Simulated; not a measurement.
# Which transitions make the dielectric constant of SnSe₂?

SnSe₂ (space group P3̄m1, No. 164), a = 3.811 Å and c = 6.136 Å. The program computed the response with PBE, from independent transitions between the bands, on a mesh of 12 × 12 × 6 k-points with the bands interpolated in between, with Gaussian lines of 0.17 eV full width. The field points across the optic axis.

By the Kramers–Kronig relation, ε₂ at all energies fixes ε₁ at zero, which with the ions held still is ε∞.

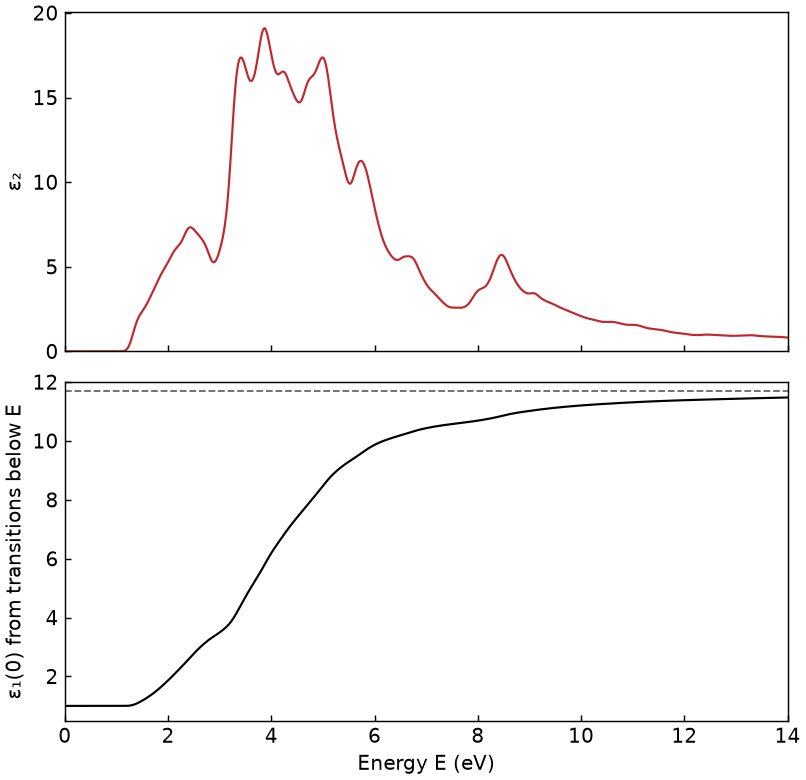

The lower curve adds up the transitions by ε₁(0) = 1 + (2/π) ∫ ε₂(E)/E dE, from zero to the energy on the axis. The dashed line marks where the run's own curve of ε₁ starts, 11.71. Half of what exceeds 1 is reached at 4.1 eV; transitions above 8 eV add 1.02. The integral ends at 11.48, so a small part comes from transitions beyond the plot. Weighted with E instead of 1/E, the same integral counts electrons: up to 14 eV it comes to 13.9 electrons for each SnSe₂.

Local fields, left out here, as a rule lower ε∞. Excitons are missing, so measured absorption is stronger near its onset. Since PBE tends to underestimate gaps, a measured ε∞ is probably lower. Spin–orbit coupling, sizeable for Sn, isn't included.

Run time: 24 s on 4 threads of AMD EPYC 9B45 (Zen 5), shared host (SCF, optical response and bands, PBE, SnSe2, 3 atoms, k-mesh 7×7×4, cutoff 420 eV, dense mesh 12×12×6).
